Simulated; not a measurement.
# P on the Al site in Al₂O₃: how the atoms around it move

P on the Al site in Al₂O₃, a crystal with space group R3̄c: neutral, in a supercell of 80 atoms. The atoms were relaxed with PBEsol.

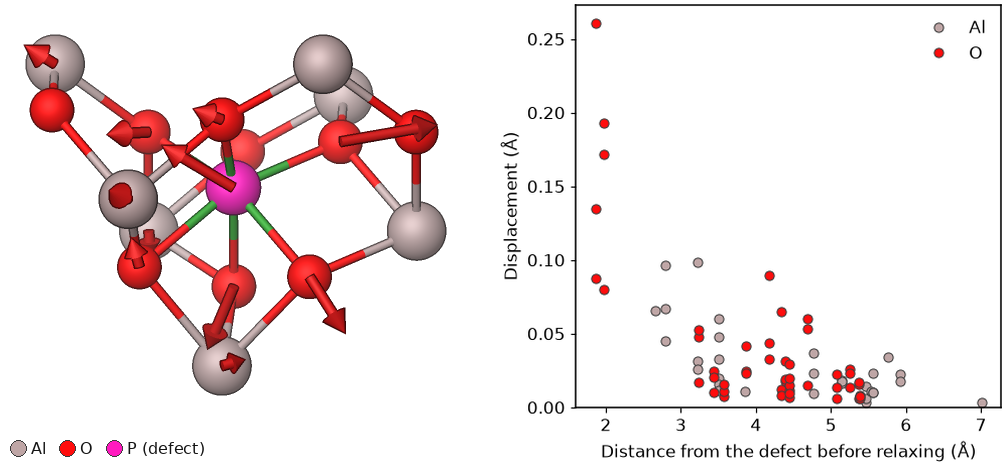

Left: the surroundings of the defect before relaxing, with arrows 6 times as long as the displacements. Right: how far each other atom moves.

The nearest neighbours of the P atom are six O. Some of them move toward it and others away: O from 1.86–1.97 Å to 1.74–2.29 Å. P itself leaves the site's centre by 0.21 Å. The largest displacement of another atom is 0.26 Å; beyond 4.8 Å, half the shortest distance between a defect and its periodic image, no atom moves by more than 0.04 Å.

Measured cost: 81 s on 4 threads of Arm Neoverse V1, shared host (relaxation of atoms, PBEsol, Al31PO48, 80 atoms, k-mesh 1×1×1, cutoff 420 eV).
